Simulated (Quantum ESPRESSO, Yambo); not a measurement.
# Quasiparticle gap of LiTaO3 (R3c) in Yambo, part 2 of 3

Wanted: ground state, empty states, screening and self-energy for LiTaO3 (R3c).

Quantum ESPRESSO 7.5 and Yambo 5.3.0; LDA and many-body steps on it, plane waves. Known limits of the many-body steps: not at the basis limit; no spin-orbit coupling.

So far. Step 2 (Ground state): The gap is indirect, with the least direct gap 0.02 eV higher.

## (3) Bands along the symmetry lines

Level of this step: DFT, LDA, plane waves, norm-conserving pseudopotentials (Quantum ESPRESSO).

The cheap functional maps the bands first; the places of the edges decide which points the dearer methods must see.

File pw.in:

```
&control
  calculation = 'bands'
  prefix = 'x'
  outdir = 'o'
  pseudo_dir = 'pseudo'
/
&system
  ibrav = 0
  nat = 10
  ntyp = 3
  ecutwfc = 72.0
  nbnd = 40
  force_symmorphic = .true.
/
&electrons
  conv_thr = 1e-9
  electron_maxstep = 80
  diago_full_acc = .true.
  diago_thr_init = 5e-6
/
ATOMIC_SPECIES
  Li 6.94 Li.upf
  Ta 180.95 Ta.upf
  O 15.999 O.upf
CELL_PARAMETERS angstrom
  2.5770000000 1.4878316437 4.5943333333
  -2.5770000000 1.4878316437 4.5943333333
  -0.0000000000 -2.9756632874 4.5943333333
ATOMIC_POSITIONS crystal
  Li 0.2808000000 0.2808000000 0.2808000000
  Li 0.7808000000 0.7808000000 0.7808000000
  Ta 0.0009000000 0.0009000000 0.0009000000
  Ta 0.5009000000 0.5009000000 0.5009000000
  O 0.1192700000 0.3637000000 0.7264300000
  O 0.7264300000 0.1192700000 0.3637000000
  O 0.3637000000 0.7264300000 0.1192700000
  O 0.2264300000 0.8637000000 0.6192700000
  O 0.8637000000 0.6192700000 0.2264300000
  O 0.6192700000 0.2264300000 0.8637000000
K_POINTS crystal
  59
  0.00000000 0.00000000 0.00000000 1
  -0.06250000 -0.06250000 -0.06250000 1
  -0.12500000 -0.12500000 -0.12500000 1
  -0.18750000 -0.18750000 -0.18750000 1
  -0.25000000 -0.25000000 -0.25000000 1
  -0.31250000 -0.31250000 -0.31250000 1
  -0.37500000 -0.37500000 -0.37500000 1
  -0.43750000 -0.43750000 -0.43750000 1
  -0.50000000 -0.50000000 -0.50000000 1
  -0.50000000 -0.46707273 -0.53292727 1
  -0.50000000 -0.43414546 -0.56585454 1
  -0.50000000 -0.40121818 -0.59878182 1
  -0.50000000 -0.36829091 -0.63170909 1
  -0.50000000 -0.33536364 -0.66463636 1
  -0.50000000 -0.30243636 -0.69756363 1
  -0.50000000 -0.26950909 -0.73049091 1
  -0.50000000 -0.23658182 -0.76341818 1
  -0.23658182 0.23658182 -0.50000000 1
  -0.20700909 0.20700909 -0.50000000 1
  -0.17743636 0.17743636 -0.50000000 1
  -0.14786364 0.14786364 -0.50000000 1
  -0.11829091 0.11829091 -0.50000000 1
  -0.08871818 0.08871818 -0.50000000 1
  -0.05914546 0.05914546 -0.50000000 1
  -0.02957273 0.02957273 -0.50000000 1
  0.00000000 0.00000000 -0.50000000 1
  0.00000000 0.00000000 -0.43750000 1
  0.00000000 0.00000000 -0.37500000 1
  0.00000000 0.00000000 -0.31250000 1
  0.00000000 0.00000000 -0.25000000 1
  0.00000000 0.00000000 -0.18750000 1
  0.00000000 0.00000000 -0.12500000 1
  0.00000000 0.00000000 -0.06250000 1
  0.00000000 0.00000000 0.00000000 1
  0.00000000 0.04603636 -0.04603636 1
  0.00000000 0.09207273 -0.09207273 1
  0.00000000 0.13810909 -0.13810909 1
  0.00000000 0.18414546 -0.18414546 1
  0.00000000 0.23018182 -0.23018182 1
  0.00000000 0.27621818 -0.27621818 1
  0.00000000 0.32225455 -0.32225455 1
  -0.00000000 0.36829091 -0.36829091 1
  -0.36829091 0.00000000 -0.63170909 1
  -0.38475455 0.00000000 -0.61524545 1
  -0.40121818 0.00000000 -0.59878182 1
  -0.41768182 0.00000000 -0.58231818 1
  -0.43414546 0.00000000 -0.56585454 1
  -0.45060909 0.00000000 -0.54939091 1
  -0.46707273 0.00000000 -0.53292727 1
  -0.48353636 0.00000000 -0.51646364 1
  -0.50000000 0.00000000 -0.50000000 1
  -0.43750000 0.00000000 -0.43750000 1
  -0.37500000 0.00000000 -0.37500000 1
  -0.31250000 0.00000000 -0.31250000 1
  -0.25000000 0.00000000 -0.25000000 1
  -0.18750000 0.00000000 -0.18750000 1
  -0.12500000 0.00000000 -0.12500000 1
  -0.06250000 0.00000000 -0.06250000 1
  0.00000000 0.00000000 0.00000000 1
```

Started as:

```console
$ OMP_NUM_THREADS=1 mpirun -n 4 pw.x -nk 4 -in pw.in > pw.out
```

Output:

```text
[banner, memory and clock lines left out]
Program PWSCF v.7.5 starts

     Atomic positions and unit cell read from directory:
     o/x.save/

     Message from routine setup:
     using ibrav=0 with symmetry is DISCOURAGED, use correct ibrav instead

     G-vector sticks info

     bravais-lattice index     =            0
     lattice parameter (alat)  =      10.3440  a.u.
     unit-cell volume          =     713.2447 (a.u.)^3
     number of atoms/cell      =           10
     number of atomic types    =            3
     number of electrons       =        68.00
     number of Kohn-Sham states=           40
     kinetic-energy cutoff     =      72.0000  Ry
     charge density cutoff     =     288.0000  Ry
     Exchange-correlation= SLA  PW   NOGX NOGC
                           (   1   4   0   0   0   0   0)

     celldm(1)=  10.343980  celldm(2)=   0.000000  celldm(3)=   0.000000
     celldm(4)=   0.000000  celldm(5)=   0.000000  celldm(6)=   0.000000

     crystal axes: (cart. coord. in units of alat)
               a(1) = (   0.470788   0.271810   0.839332 )
               a(2) = (  -0.470788   0.271810   0.839332 )
               a(3) = (  -0.000000  -0.543619   0.839332 )

     reciprocal axes: (cart. coord. in units 2 pi/alat)
               b(1) = (  1.062049  0.613174  0.397141 )
               b(2) = ( -1.062049  0.613174  0.397141 )
               b(3) = (  0.000000 -1.226348  0.397141 )
     Pseudo is Norm-conserving, Zval =  3.0
     Generated using ONCVPSP code by D. R. Hamann
     Using radial grid of 1944 points,  4 beta functions with:
     Pseudo is Norm-conserving + core correction, Zval = 13.0
     Generated using ONCVPSP code by D. R. Hamann
     Using radial grid of 1432 points,  8 beta functions with:
     Pseudo is Norm-conserving + core correction, Zval =  6.0
     Generated using ONCVPSP code by D. R. Hamann
     Using radial grid of  926 points,  5 beta functions with:
     Li                3.00     6.94000     Li( 1.00)
     Ta               13.00   180.95000     Ta( 1.00)
     O                 6.00    15.99900     O ( 1.00)

      3 Sym. Ops. (no inversion) found

   Cartesian axes

     site n.     atom                  positions (alat units)
         1        Li     tau(   1) = (  -0.0000000   0.0000000   0.7070531  )
         2        Li     tau(   2) = (   0.0000000  -0.0000000   1.9660509  )
         3        Ta     tau(   3) = (  -0.0000000  -0.0000000   0.0022662  )
         4        Ta     tau(   4) = (  -0.0000000  -0.0000000   1.2612639  )
         5        O      tau(   5) = (  -0.1150748  -0.2636255   1.0150879  )
         6        O      tau(   6) = (   0.2858438   0.0321551   1.0150879  )
         7        O      tau(   7) = (  -0.1707690   0.2314704   1.0150879  )
         8        O      tau(   8) = (  -0.3000192  -0.0403393   1.4347538  )
         9        O      tau(   9) = (   0.1150748   0.2799939   1.4347538  )
        10        O      tau(  10) = (   0.1849445  -0.2396546   1.4347538  )

     number of k points=    59
                       cart. coord. in units 2pi/alat
        k(    1) = (   0.0000000   0.0000000   0.0000000), wk =   0.0338983
        k(    2) = (   0.0000000   0.0000000  -0.0744640), wk =   0.0338983
        k(    3) = (   0.0000000   0.0000000  -0.1489280), wk =   0.0338983
[...]
[... 47 further rows ...]
        k(   58) = (  -0.0663780   0.0383234  -0.0496427), wk =   0.0338983
        k(   59) = (   0.0000000   0.0000000   0.0000000), wk =   0.0338983

     Dense  grid:    58865 G-vectors     FFT dimensions: (  60,  60,  60)

     The potential is recalculated from file :
     o/x.save/charge-density

     Starting wfcs are   48 randomized atomic wfcs

     Band Structure Calculation

     End of band structure calculation

          k = 0.0000 0.0000 0.0000 (  7325 PWs)   bands (ev):

   -59.6502 -59.6456 -34.2618 -34.2586 -26.3179 -26.3179 -26.2823 -26.2061
   -26.2061 -26.1505  -9.8694  -8.9269  -8.9269  -7.9242  -7.7665  -7.7665
     2.4064   2.5003   2.5003   2.8406   2.8406   3.1263   4.8557   4.8557
[...]
k = 0.0000 0.0000-0.0745 (  7328 PWs)   bands (ev):

[...]
k = 0.0000 0.0000-0.1489 (  7346 PWs)   bands (ev):

[...]
k = 0.0000-0.0000-0.2234 (  7337 PWs)   bands (ev):

[...]
k = 0.0000 0.0000-0.2979 (  7337 PWs)   bands (ev):

[...]
k =-0.0000 0.0000-0.3723 (  7359 PWs)   bands (ev):

[...]
k = 0.0000-0.0000-0.4468 (  7380 PWs)   bands (ev):

[...]
k =-0.0350 0.0606-0.5957 (  7370 PWs)   bands (ev):

[...]
k =-0.0699 0.1211-0.5957 (  7364 PWs)   bands (ev):

[...]
k = 0.0000 0.1533-0.0496 (  7321 PWs)   bands (ev):

[...]
k = 0.0000 0.0766-0.0248 (  7323 PWs)   bands (ev):

[...]
k = 0.0000 0.0000 0.0000 (  7325 PWs)   bands (ev):

[...]
k =-0.0489 0.0847 0.0000 (  7331 PWs)   bands (ev):

[...]
k =-0.3911 0.6775 0.0000 (  7351 PWs)   bands (ev):

[...]
k =-0.1328 0.0766-0.0993 (  7328 PWs)   bands (ev):

[...]
k =-0.0664 0.0383-0.0496 (  7325 PWs)   bands (ev):

[...]
k = 0.0000 0.0000 0.0000 (  7325 PWs)   bands (ev):

[...]
5.0335   5.8805   6.4209   6.5175   6.5175   6.7090   6.7090   6.8147
     7.1769   7.1769  10.9939  10.9939  11.3435  13.0768  13.0769  13.6174

     XML data file, pseudopotentials, collected wavefunctions
```

Run time: 28 s. Hardware: 4 MPI ranks of Arm Neoverse V1, shared host; peak memory 0.41 GiB.

Numbers from this step:

```yaml
gap: 3.798 eV
k_of_the_valence_top: -0.125, -0.125, -0.125
k_of_the_conduction_bottom: 0, 0, 0
least_direct_gap: 3.817 eV
```

The gap is 3.798 eV, +0.002 eV from the run before at this level.

The electronic bands at the labelled points (eV, zero at the top of the highest filled band):

| point | band 31 | band 32 | band 33 | band 34 | band 35 | band 36 | band 37 | band 38 |
| --- | --- | --- | --- | --- | --- | --- | --- | --- |
| Γ | -0.49 | -0.38 | -0.02 | -0.02 | 3.80 | 3.80 | 4.15 | 5.88 |
| T | -0.30 | -0.30 | -0.30 | -0.30 | 5.17 | 5.17 | 5.47 | 5.47 |
| H2 | -0.70 | -0.70 | -0.31 | -0.31 | 4.36 | 4.36 | 5.22 | 5.22 |
| jump to H0 | -0.70 | -0.70 | -0.31 | -0.31 | 4.36 | 4.36 | 5.22 | 5.22 |
| L | -0.35 | -0.35 | -0.24 | -0.24 | 4.60 | 4.60 | 5.27 | 5.27 |
| Γ | -0.49 | -0.38 | -0.02 | -0.02 | 3.80 | 3.80 | 4.15 | 5.88 |
| S0 | -0.84 | -0.52 | -0.44 | -0.15 | 4.00 | 4.53 | 5.20 | 5.26 |
| jump to S2 | -0.84 | -0.52 | -0.44 | -0.15 | 4.00 | 4.53 | 5.20 | 5.26 |
| F | -0.89 | -0.58 | -0.45 | -0.26 | 3.86 | 4.51 | 5.12 | 5.19 |
| Γ | -0.49 | -0.38 | -0.02 | -0.02 | 3.80 | 3.80 | 4.15 | 5.88 |

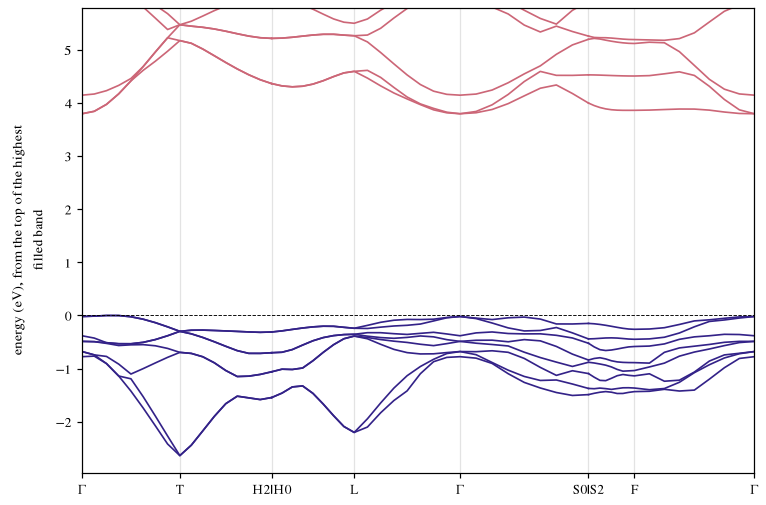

Electronic bands along the path; lines of filled and empty bands in two colours.

## (4) Empty states on the mesh, 4×4×4 mesh, 189 bands

The sums over transitions need many empty states on a uniform mesh; this step solves for them.

File pw.in:

```
&control
  calculation = 'nscf'
  prefix = 'x'
  outdir = 'o'
  pseudo_dir = 'pseudo'
/
&system
  ibrav = 0
  nat = 10
  ntyp = 3
  ecutwfc = 72.0
  nbnd = 189
  force_symmorphic = .true.
/
&electrons
  conv_thr = 1e-9
  electron_maxstep = 80
  diago_full_acc = .true.
  diago_thr_init = 5e-6
/
ATOMIC_SPECIES
  Li 6.94 Li.upf
  Ta 180.95 Ta.upf
  O 15.999 O.upf
CELL_PARAMETERS angstrom
  2.5770000000 1.4878316437 4.5943333333
  -2.5770000000 1.4878316437 4.5943333333
  -0.0000000000 -2.9756632874 4.5943333333
ATOMIC_POSITIONS crystal
  Li 0.2808000000 0.2808000000 0.2808000000
  Li 0.7808000000 0.7808000000 0.7808000000
  Ta 0.0009000000 0.0009000000 0.0009000000
  Ta 0.5009000000 0.5009000000 0.5009000000
  O 0.1192700000 0.3637000000 0.7264300000
  O 0.7264300000 0.1192700000 0.3637000000
  O 0.3637000000 0.7264300000 0.1192700000
  O 0.2264300000 0.8637000000 0.6192700000
  O 0.8637000000 0.6192700000 0.2264300000
  O 0.6192700000 0.2264300000 0.8637000000
K_POINTS automatic
  4 4 4 0 0 0
```

Output:

```text
[banner, memory and clock lines left out]
Program PWSCF v.7.5 starts

     Atomic positions and unit cell read from directory:
     o/x.save/

     Message from routine setup:
     using ibrav=0 with symmetry is DISCOURAGED, use correct ibrav instead

     G-vector sticks info

     bravais-lattice index     =            0
     lattice parameter (alat)  =      10.3440  a.u.
     unit-cell volume          =     713.2447 (a.u.)^3
     number of atoms/cell      =           10
     number of atomic types    =            3
     number of electrons       =        68.00
     number of Kohn-Sham states=          189
     kinetic-energy cutoff     =      72.0000  Ry
     charge density cutoff     =     288.0000  Ry
     Exchange-correlation= SLA  PW   NOGX NOGC
                           (   1   4   0   0   0   0   0)

     celldm(1)=  10.343980  celldm(2)=   0.000000  celldm(3)=   0.000000
     celldm(4)=   0.000000  celldm(5)=   0.000000  celldm(6)=   0.000000

     crystal axes: (cart. coord. in units of alat)
               a(1) = (   0.470788   0.271810   0.839332 )
               a(2) = (  -0.470788   0.271810   0.839332 )
               a(3) = (  -0.000000  -0.543619   0.839332 )

     reciprocal axes: (cart. coord. in units 2 pi/alat)
               b(1) = (  1.062049  0.613174  0.397141 )
               b(2) = ( -1.062049  0.613174  0.397141 )
               b(3) = (  0.000000 -1.226348  0.397141 )
     Pseudo is Norm-conserving, Zval =  3.0
     Generated using ONCVPSP code by D. R. Hamann
     Using radial grid of 1944 points,  4 beta functions with:
     Pseudo is Norm-conserving + core correction, Zval = 13.0
     Generated using ONCVPSP code by D. R. Hamann
     Using radial grid of 1432 points,  8 beta functions with:
     Pseudo is Norm-conserving + core correction, Zval =  6.0
     Generated using ONCVPSP code by D. R. Hamann
     Using radial grid of  926 points,  5 beta functions with:
     Li                3.00     6.94000     Li( 1.00)
     Ta               13.00   180.95000     Ta( 1.00)
     O                 6.00    15.99900     O ( 1.00)

      3 Sym. Ops. (no inversion) found

   Cartesian axes

     site n.     atom                  positions (alat units)
         1        Li     tau(   1) = (  -0.0000000   0.0000000   0.7070531  )
         2        Li     tau(   2) = (   0.0000000  -0.0000000   1.9660509  )
         3        Ta     tau(   3) = (  -0.0000000  -0.0000000   0.0022662  )
         4        Ta     tau(   4) = (  -0.0000000  -0.0000000   1.2612639  )
         5        O      tau(   5) = (  -0.1150748  -0.2636255   1.0150879  )
         6        O      tau(   6) = (   0.2858438   0.0321551   1.0150879  )
         7        O      tau(   7) = (  -0.1707690   0.2314704   1.0150879  )
         8        O      tau(   8) = (  -0.3000192  -0.0403393   1.4347538  )
         9        O      tau(   9) = (   0.1150748   0.2799939   1.4347538  )
        10        O      tau(  10) = (   0.1849445  -0.2396546   1.4347538  )

     number of k points=    14
                       cart. coord. in units 2pi/alat
        k(    1) = (   0.0000000   0.0000000   0.0000000), wk =   0.0312500
        k(    2) = (   0.0000000  -0.3065870   0.0992853), wk =   0.1875000
        k(    3) = (   0.0000000   0.6131741  -0.1985707), wk =   0.0937500
[...]
k(   13) = (   0.0000000   0.0000000  -0.5957120), wk =   0.0312500
        k(   14) = (  -0.2655122  -0.7664676   0.0992853), wk =   0.1875000

     Dense  grid:    58865 G-vectors     FFT dimensions: (  60,  60,  60)

     The potential is recalculated from file :
     o/x.save/charge-density

     Starting wfcs are   48 randomized atomic wfcs +  141 random wfcs

     Band Structure Calculation

     End of band structure calculation

          k = 0.0000 0.0000 0.0000 (  7325 PWs)   bands (ev):

   -59.6502 -59.6456 -34.2618 -34.2586 -26.3179 -26.3179 -26.2823 -26.2061
   -26.2061 -26.1505  -9.8694  -8.9269  -8.9269  -7.9242  -7.7665  -7.7665
     2.4064   2.5003   2.5003   2.8406   2.8406   3.1263   4.8557   4.8557
[...]
[... 12 further rows ...]
[...]
74.6788  74.6788  75.6394  75.6394  75.8670

          k = 0.0000-0.3066 0.0993 (  7343 PWs)   bands (ev):

[...]
[... 12 further rows ...]
[...]
74.4761  74.7955  75.0663  75.4471  75.5555

          k = 0.0000 0.6132-0.1986 (  7372 PWs)   bands (ev):

[...]
33.6949  33.6949  34.4207  34.4207  35.0821  35.0821  36.6815  36.6815
     [... 12 further rows ...]
    71.5855  71.5855  72.2561  72.2561  72.5931  72.5931  73.2495  73.2495
    74.0018  74.0018  74.3330  74.3330  75.3440

          k =-0.2655-0.1533 0.1986 (  7351 PWs)   bands (ev):

     [... further k-points ...]

     highest occupied, lowest unoccupied level (ev):     7.1769   10.9939

     XML data file, pseudopotentials, collected wavefunctions
```

The job ended after 66 s (4 MPI ranks; peak memory 0.76 GiB).

Numbers from this step:

```yaml
gap: 3.817 eV
k_of_the_valence_top: 0, 0, 0
k_of_the_conduction_bottom: 0, 0, 0
least_direct_gap: 3.817 eV
k_points_computed: 14
lowest_point_of_the_top_converged_band_above_the_valence_top: 67.3366 eV
```

On this mesh the gap is 3.817 eV.

[end of part 2 of 3]

[Paths, hosts, dates, memory and timing lines, banners, echoed tables and standing remarks are left out of the program output.]

[Logs are printed without paths, hosts, clocks, repeated set-up lines and the standing remarks that a program may print on its own settings, such as how far it seeks lower states.]

[Runs of the session that timed out or met a known fault of the program may be left out.]

[Hosts, paths, dates, database ids (printed as entryN), source tags and the programs' standing remarks are cut or masked in the printed files.]
